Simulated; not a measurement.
# Vibrational modes of Si

Si, hexagonal, space group P6₃/mmc (No. 194). The arrows show how the atoms move in one of the vibrations at the zone centre; half a period later all arrows turn round. Modes computed with LDA from force constants that density-functional perturbation theory gave on 3 × 3 × 1 wavevectors.

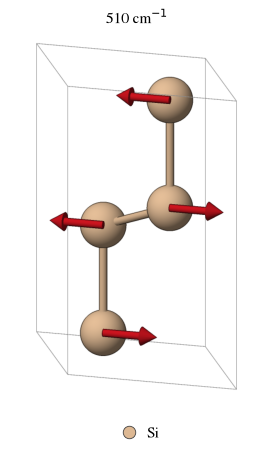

The mode at 510 cm⁻¹ is twofold, so the motion can also point elsewhere.

Si normally takes another structure (Fd3̄m).

The underlying crystal structure is not the ambient form of Si, or its cell was measured under non-ambient conditions.

Cost of the run (DFPT phonons, LDA, Si, 4 atoms, k-mesh 9×9×6, cutoff 420 eV, q-mesh 3×3×1): 67 s of wall time on 4 threads of Arm Neoverse V2, shared host.
